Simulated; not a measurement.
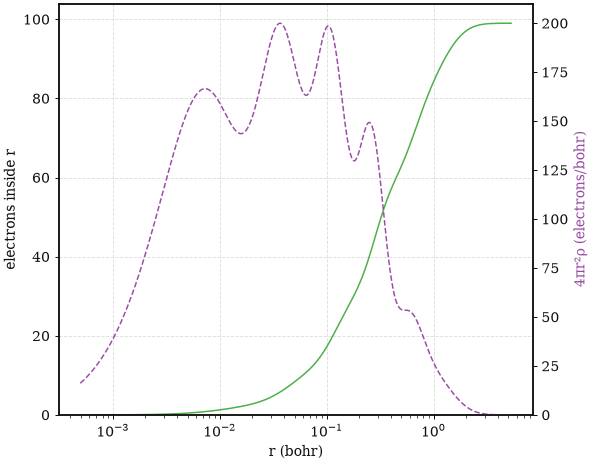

Md²⁺ (Z = 101, 99 electrons); electrons: [Rn] 5f13 (open shells shared over both j by 2j + 1). Theory: Dirac Kohn-Sham, PBE, spin-unpolarised, spherical densities, finite nucleus (computed with the in-house radial solver).

The plot shows the number of electrons inside radius r (solid) and the radial density 4πr²ρ (dashed).

> Read the plot.

The count levels off at 99 electrons. Half of them lie within 0.319 bohr, 90 % within 1.22 bohr and 99 % within 2.32 bohr. The radial density has minima at 0.0158, 0.0642 and 0.180 bohr, where the count stands at 2.1, 10.7 and 30.2; these part the shells that the density resolves.

Cost: the run behind this needed 0.26 s of wall time on one thread (processor not recorded).
